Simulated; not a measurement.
# CeC2 (I4/mmm): phonons and vibrational spectra, part 2 of 2

Wanted: phonon frequencies of CeC2 (I4/mmm) and what follows from them.

DFT PBEsol, scalar-relativistic, plane waves, PAW.

So far. Step 4 (Relaxing to small forces for the phonons): The largest force component left is 0.0062 meV/Å and the pressure is 0.000 GPa, within the tolerances set. The cell now holds 14.27 Å³/atom. Step 5 (Linear response at the zone centre): Before it was imposed, the acoustic sum rule was missed by 2.4e-4 eV/Å². Small misses are needed for a sound result but don't prove that mesh and cutoff are converged. The relaxed cell has a = 3.702, c = 6.247 Å (conventional setting).

**6. Phonons on a q mesh**

Stability and thermal properties need the whole zone. Linear response on a 4×4×4 q mesh gives force constants as far as a supercell of that size would.

Contents of input.yaml:

```yaml
crystal:
  lattice:
    - [-1.8511439244, 1.8511439244, 3.1233716128]
    - [1.8511439244, -1.8511439244, 3.1233716128]
    - [1.8511439244, 1.8511439244, -3.1233716128]
  atoms:
    - { symbol: Ce, position: [0.0, 0.0, 0.0] }
    - { symbol: C, position: [0.3948862179, 0.3948862179, 0.0] }
    - { symbol: C, position: [0.6051137821, 0.6051137821, 0.0] }
kpoints:
  mp_grid: { grid: [16, 16, 16] }
hamiltonian:
  xc: pbesol
scf:
  occupations: { method: methfessel_paxton, width: 0.2 }
output:
  eigenvalues: true
phonons:
  method: dfpt
  qmesh: [4, 4, 4]
  temperatures: { t_max: 1000, t_step: 50 }
  qpath:
    path:
      - [[0.0, 0.0, 0.0], [0.0, 0.0, 0.5], [0.25, 0.25, 0.25], [0.0, 0.5, 0.0], [0.0, 0.0, 0.0], [0.5, 0.5, -0.5], [0.33781588, 0.66218412, -0.33781588]]
      - [[-0.33781588, 0.33781588, 0.33781588], [0.0, 0.0, 0.0]]
      - [[0.0, 0.0, 0.5], [-0.17563176, 0.17563176, 0.5]]
      - [[0.5, 0.5, -0.17563176], [0.5, 0.5, -0.5]]
    npoints: 10
```

Run with:

```console
$ dft run input.yaml --threads 8 --pin off --max-ram 14336MiB --backend cpu --events-out ev --progress --plain --runs-dir out
```

Numbers of over 12 decimals in the logs are rounded to 6 here.

What it wrote:

```text
Warning: phonons: the dynamical matrix that this run interpolates holds no multipole term above the dipole-dipole one, and a site of this crystal is no centre of inversion, so its interpolated transverse optical and acoustic branches and sound speeds can stay off near Gamma, and the density of states and the thermodynamics with them. What a run solves at a wave vector of phonons.qpoints, Gamma apart, where the deck admits one, is free of this, and under fd what a larger phonons.supercell samples
[...]
Crystal: 3 atoms, lattice volume = 42.812 Å³
Basis set: ecut = 420 eV, 831 PW (Γ), exchange–correlation on 60×60×60 points (8 copies of the dense FFT grid, shifted against one another)
Bands: 20, of which v1, the nominal top of the filled ones, is band 10 counted from 1 (9 counted from 0)
Symmetry: 16 space group operations
k-points: 349 of 4096
[...]
SCF iter   1: F=—  HF=-6983.381156 eV  |F-HF|=—  |Δ(HF+E_count)|=         —  Δρ=2.18e-1  dr2=1.64e1  ethr=3.10e-3  ⟨swp⟩=5.1  Hψ=29524  notcnv=0
[...]
SCF iter  14: F=-6978.583011 eV  HF=-6978.583011 eV  |F-HF|=1.82e-12  |Δ(HF+E_count)|=  1.82e-12  S|Δr|=    0.00e0  Δρ=4.48e-8  dr2=4.58e-13  ethr=1.00e-12  ⟨swp⟩=7.3  Hψ=29233  notcnv=0
SCF 1 converged in 14 iterations: F = -6978.583011 eV  dr2 = 4.58e-13
[...]
SCF iter   1: F=—  HF=-6978.583011 eV  |F-HF|=—  |Δ(HF+E_count)|=         —  Δρ=4.20e-7  dr2=3.60e-11  ethr=1.16e-8  ⟨swp⟩=3.6  Hψ=54878  notcnv=0
eigensolver tolerance schedule: the retry pair's looser diagonalisation over-reported the residual by 64542.91 of it (diagonalisation noise at 0.32 of the residual, at the tolerance the schedule requests for it); recorded, not acted on — ethr = c·dr2/N_el stays at c = 1.0e-1
[...]
SCF iter   2: F=-6978.583011 eV  HF=-6978.583011 eV  |F-HF|=7.28e-12  |Δ(HF+E_count)|=   4.42e-9  S|Δr|=    0.00e0  Δρ=1.57e-7  dr2=4.74e-12  ethr=1.00e-12  ⟨swp⟩=3.8  Hψ=31819  notcnv=0
SCF 2 converged in 2 iterations: F = -6978.583011 eV  dr2 = 4.74e-12
phonons: the bands overlap, so this run is a metal and interpolates without the dipole-dipole term. If the crystal is really an insulator or semiconductor, its LO-TO splitting is missing
NSCF: frozen V_eff on 349 k-points
[...]
DFPT response loops at q = (0, 0, 0) (fractional): preconditioner auto → Kerker (q_TF=auto, 2.403 Å⁻¹) (partly filled bands, converged f_vac=0.003); β = 1.00, the filter's whole step (`scf.mixing.beta` (0.50) is not read by the response loops under this deck's `scf.mixing.preconditioner`; to damp them name `kerker` or `kerker_dos`, under which they read `scf.mixing.beta`, and type it under 1.00, their step now; both keys bind the ground state too); Broyden in place of MSR1
[...]
SCF converged after 14 iterations
[...]
Free energy (F): -6978.583011 eV
[...]
Internal energy: -6978.603533 eV  (E = F + TS)
E sigma→0 (E₀):  -6978.588142 eV
Entropy (-TS):   0.020522 eV (6.841 meV/atom)
Fermi energy:    12.605800 eV
[...]
--- Band table (eV; the first three rows and the last of 349) ---
  k-point 0: bands = [... 6 lower, 7.8532, 9.6105, 9.6105, 12.2476, 12.2476, 12.8447, 13.1170, 13.2995, ... 6 higher]
  k-point 1: bands = [... 6 lower, 7.8066, 9.3317, 9.5941, 12.0368, 12.3760, 12.9530, 13.0217, 13.3212, ... 6 higher]
  k-point 2: bands = [... 6 lower, 7.7039, 8.7715, 9.5685, 11.6168, 12.6345, 12.9482, 13.0986, 13.2438, ... 6 higher]
  k-point 348: bands = [... 6 lower, 9.4446, 9.4446, 10.1542, 11.7072, 13.1511, 13.1657, 13.2045, 13.2400, ... 6 higher]
--- Phonons (Γ-DFPT): 4 representative perturbations + reference (Σ response iterations 19) ---
  ASR residual: 1.127e-5 → 0.000e0 eV/Å²; symmetrization residual: 4.316e-7 eV/Å²
  ASR residual per site (eV/Å²): 1.10e-5 1.13e-5 1.13e-5
  Γ frequencies (cm⁻¹): 0.00 0.00 0.00 334.34 334.34 337.77 337.77 391.73 1532.49
--- Phonons (arbitrary-q DFPT): 13 irreducible q on the 4×4×4 mesh ---
  q = [0.0000, 0.0000, 0.0000] (star 1, of the zone-centre solve; hermiticity 1.58e-8, symmetrization 1.28e-14): -0.00 -0.00 0.00 334.34 334.34 337.77 337.77 391.73 1532.49
  q = [0.0000, 0.0000, 0.2500] (star 4, 4 solved perturbations in 6672 linear systems a pass and spin channel, the states on 2176 of 4096 k-point pairs; hermiticity 3.37e-8, symmetrization 5.03e-14): 49.19 67.06 115.23 323.47 327.11 360.12 372.26 375.84 1513.69
[...]
q = [0.0000, 0.2500, 0.0000] (star 8, 6 solved perturbations on 2176 of 4096 k-point pairs; hermiticity 3.29e-8, symmetrization 2.16e-15): 71.26 98.90 102.57 327.54 335.58 346.29 351.90 391.72 1511.51
[...]
sum rule: each row above includes the acoustic sum rule's correction from the zone centre's row sums; it moved no ω² by more than (0.51 cm⁻¹)²
  mesh force constants: q→R imaginary residual 5.51e-19; ASR residual 1.127e-5 → 0.000e0 eV/Å²; symmetrization residual 2.132e-14 eV/Å²
  interpolated dispersion: 94 rows × 9 modes
  density of states and harmonic sums: on the 20×20×24 q-mesh, interpolated from the force constants of a 4×4×4 supercell (no non-analytic term)
  largest difference from the sums on the solved wave vectors: F 1.30e-2 eV, S 1.67e-5 and C_V 3.78e-6 eV/K
  zero-point energy: 0.221046 eV/cell   skipped modes (ω ≤ 0): 13, of them read as no rigid motion or as one in doubt: 10 (2.708e-3 modes/cell left out, lowest -8.21 cm⁻¹)   left out of the sums: 3.36e-4 of the cell's modes: C_V's classical limit lies that fraction below 3 k_B per atom; for a crystal, a wire or a layer, F and S can be off by more, and a phonons.interpolated_qmesh denser along its periods is the remedy for the sampling
```

Elapsed: 25 min, on 8 threads of Arm Neoverse V2, shared host; peak memory 8.1 GiB.

Numbers from this step:

```
sum-rule residual before enforcement                    : 1.13e-5 eV/Å²
lowest frequency on the path                            : -8.784 cm⁻¹
highest frequency on the path or at a solved wavevector : 1532 cm⁻¹
lowest mode on the q mesh (acoustic modes at Γ apart)   : 38.89 cm⁻¹
```

Frequencies (cm⁻¹) solved at each irreducible wavevector; negative means imaginary. Frequencies by wavevector, by row:

| q in reciprocal lattice units | star | mode 1 | mode 2 | mode 3 | mode 4 | mode 5 | mode 6 | mode 7 | mode 8 | mode 9 |
| --- | --- | --- | --- | --- | --- | --- | --- | --- | --- | --- |
| 0 0 0 | 1 | 0 | 0 | 0 | 334.3 | 334.3 | 337.8 | 337.8 | 391.7 | 1532 |
| 0 0 0.25 | 4 | 49.2 | 67.1 | 115.2 | 323.5 | 327.1 | 360.1 | 372.3 | 375.8 | 1514 |
| 0 0 -0.5 | 2 | 90.6 | 113.9 | 146 | 317 | 342.2 | 355.1 | 355.3 | 397.6 | 1472 |
| 0 0.25 0 | 8 | 71.3 | 98.9 | 102.6 | 327.5 | 335.6 | 346.3 | 351.9 | 391.7 | 1512 |
| 0 0.25 0.25 | 16 | 113.6 | 115.8 | 132.4 | 323.4 | 329.4 | 365.6 | 370.7 | 392.9 | 1480 |
| 0 -0.5 0 | 4 | 93.6 | 113.6 | 149.2 | 329.8 | 345.6 | 347.7 | 364.5 | 403.4 | 1477 |
| 0 -0.5 0.25 | 8 | 78.6 | 106.6 | 144.6 | 315.1 | 340.9 | 368.7 | 377 | 400 | 1483 |
| 0.25 0.25 0.25 | 2 | 122.7 | 122.7 | 137.4 | 315.9 | 315.9 | 400.5 | 407.6 | 407.6 | 1476 |
| 0.25 0.25 -0.25 | 2 | 38.9 | 38.9 | 147.7 | 319.1 | 319.1 | 371.9 | 371.9 | 398.1 | 1496 |
| 0.25 -0.5 -0.5 | 8 | 92.1 | 102.1 | 143.5 | 319.1 | 319.3 | 347.3 | 354.2 | 377.4 | 1460 |
| 0.25 -0.25 0.25 | 4 | 78 | 100.9 | 128.9 | 313.5 | 322.8 | 342.9 | 358.8 | 376.2 | 1489 |
| 0.25 -0.25 -0.5 | 4 | 112.7 | 117 | 117.6 | 309.5 | 323.5 | 329.3 | 346.1 | 375.6 | 1460 |
| -0.5 -0.5 -0.5 | 1 | 90.7 | 90.7 | 135.6 | 316.9 | 316.9 | 341.5 | 342.5 | 342.5 | 1455 |

Interpolated from a 4×4×4 q mesh. Phonon branches along the path, in cm⁻¹:

```
     point  branch 1  branch 2  branch 3  branch 4  branch 5  branch 6  branch 7  branch 8  branch 9
         Γ         0         0         0       334       334       338       338       392      1532
         X        91       114       146       317       342       355       355       398      1472
         P       123       123       137       316       316       400       408       408      1476
         N        94       114       149       330       346       348       364       403      1477
         Γ         0         0         0       334       334       338       338       392      1532
         M        91        91       136       317       317       342       342       342      1455
         S       104       109       116       306       320       333       354       372      1457
jump to S0       104       109       116       306       320       333       354       372      1457
         Γ         0         0         0       334       334       338       338       392      1532
 jump to X        91       114       146       317       342       355       355       398      1472
         R       104       129       129       319       336       337       338       381      1468
jump to G′       104       129       129       319       336       337       338       381      1468
         M        91        91       136       317       317       342       342       342      1455
```

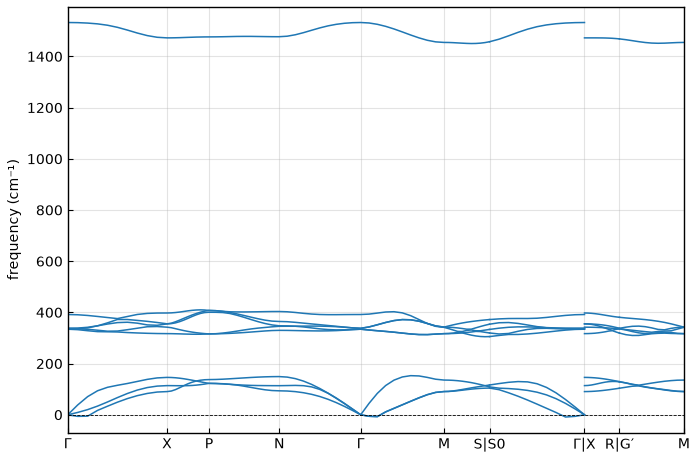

Phonon branches along the path.

The phonon density of states has structure finer than the step of the table below, so its rows give means over 100 cm⁻¹, whole bins alone (the curve runs from -10 to 1530 cm⁻¹). Peaks (cm⁻¹: height): 110.0: 0.0516, 330.0: 0.0726, 1470.0: 0.0222.

Tetrahedra on a 20×20×24 mesh, mean over bins of 20 cm-1. Interpolated from a 4×4×4 q mesh. Phonon density of states against wavenumber; means over each step:

```csv
wavenumber (cm⁻¹),phonon density of states (1/cm⁻¹/cell)
100,0.0272
200,0.00153
300,0.0255
400,0.0245
500,0
600,0
700,0
800,0
900,0
1000,0
1100,0
1200,0
1300,0
1400,3.7e-4
```

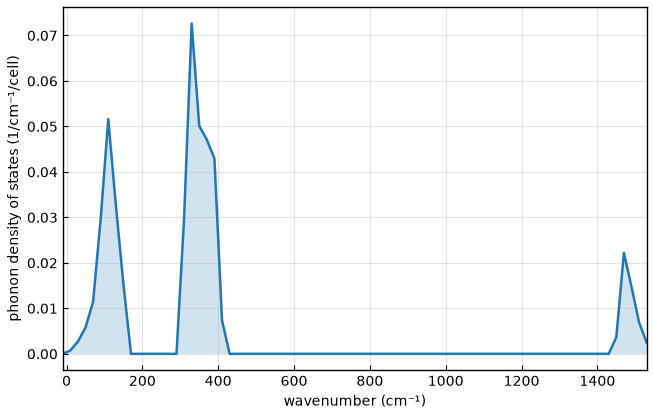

Phonon density of states against wavenumber.

The partial phonon density of states has structure finer than the step of the table below, so its rows give means over 200 cm⁻¹, whole bins alone (the curve runs from -18.4 to 1588 cm⁻¹). Peaks (cm⁻¹: height): C 335.3: 0.0591, 1477.3: 0.0205; Ce 112.9: 0.0427.

Phonopy on the run's constants, 17x17x21 mesh, Gaussian sigma 11.5 cm-1. Interpolated from a 4×4×4 q mesh. The partial phonon density of states by wavenumber; means over each step; values in 1/cm⁻¹/cell:

```
wavenumber (cm⁻¹)        C       Ce
              200   9.0e-4  0.00917
              400   0.0236   8.6e-4
              600        0        0
              800        0        0
             1000        0        0
             1200        0        0
             1400  0.00389   2.3e-6
```

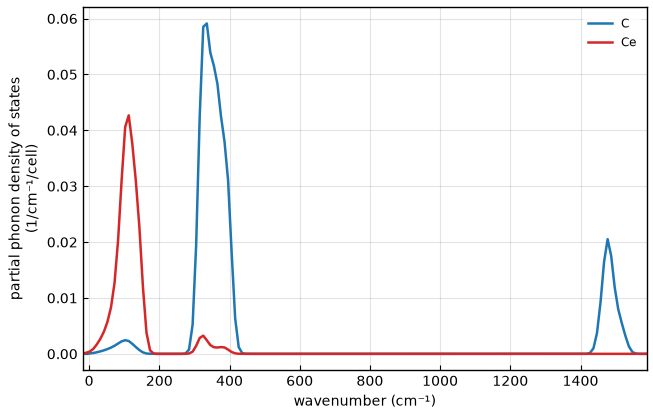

Partial phonon density of states against wavenumber.

Symmetry leaves 13 wavevectors to solve. The lowest mode among them, the acoustic zeros apart, lies at q = (0.25, 0.25, -0.25) and is real, 38.9 cm⁻¹. Between them the interpolated path dips to 9i cm⁻¹.

**7. Outcome**

```json
{
 "space group after relaxation (within 0.01 Å)": "I4/mmm",
 "volume per atom": "14.3 Å³",
 "electronic character": "no gap on this mesh",
 "highest optical mode at the zone centre (no LO-TO term)": "1532 cm⁻¹",
 "lowest optical zone-centre mode": "334 cm⁻¹",
 "lowest mode on the q mesh (acoustic modes at Γ apart)": "38.9 cm⁻¹",
 "highest frequency on the path or at a solved wavevector": "1532 cm⁻¹",
 "imaginary modes on the 4×4×4 q mesh": "none"
}
```

**Reading.** No mode is imaginary at the 13 irreducible wavevectors solved, but between them the interpolated path dips to 8.8i cm⁻¹, so stability is not settled. The optical modes at Γ span 334 to 1532 cm⁻¹. The highest mode in this list at Γ, 1532.5 cm⁻¹, is mostly motion of C (100 % of the kinetic energy). With no gap, or one that is small against the smearing, the frequencies hang on the k mesh and the smearing, most of all near Kohn anomalies. The phonon runs are without spin polarisation, although Ce often carries a moment. The 4f shell is treated without a U, so valence and screening may be off. Spin-orbit coupling is left out, which can matter for the heavy elements here. A phonon run warned that its eigensolver left some bands unconverged in a pass. These are harmonic frequencies at zero temperature: anharmonic shifts, linewidths and thermal expansion are left out.

[Logs are printed without paths, hosts, clocks, repeated set-up lines and the standing remarks that a program may print on its own settings, such as how far it seeks lower states.]

[Hosts, paths, dates, database ids (printed as entryN), source tags and the programs' standing remarks are cut or masked in the printed files.]
